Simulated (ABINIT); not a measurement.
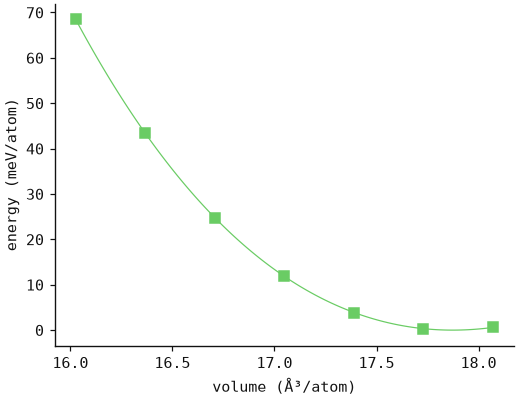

The figure shows the energy against volume for Ag, space group Fm-3m (No. 225).

Starting cell:
```
Ag
1.0
     0.00000    2.04275    2.04275
     2.04275    0.00000    2.04275
     2.04275    2.04275    0.00000
Ag
1
Direct
  0.00000 0.00000 0.00000
```

Computed with ABINIT 10.8.3: plane-wave DFT, no spin polarisation; energies at scaled volumes of the given cell, shape and fractions fixed, counted from the fit's minimum, third-order Birch-Murnaghan fit. Level: BP86.

```json
{"setting": "k mesh", "value": "11×11×11"}
{"setting": "occupations", "value": "Fermi–Dirac"}
{"setting": "smearing width", "value": "0.05 eV"}
{"setting": "potentials", "value": "JTH PAW PBE v2.0"}
{"setting": "wave cutoff", "value": "462.6 eV"}
{"setting": "program settings", "value": "ecut fine grid 925.187 eV"}
```

The numbers behind the figure:

```tsv
volume (Å³/atom)	energy (meV/atom)
16.03	68.50
16.37	43.41
16.71	24.78
17.05	11.89
17.39	3.87
17.73	0.33
18.07	0.60
```

Note: pressures at fixed basis lie under the slope of the energies.

Run time: the BP86 equation of state behind this took 41 s of wall time on one thread of Arm Neoverse V1. The command was `abinit run.abi > log 2>&1`. The host was shared with other jobs, which can slow a run.
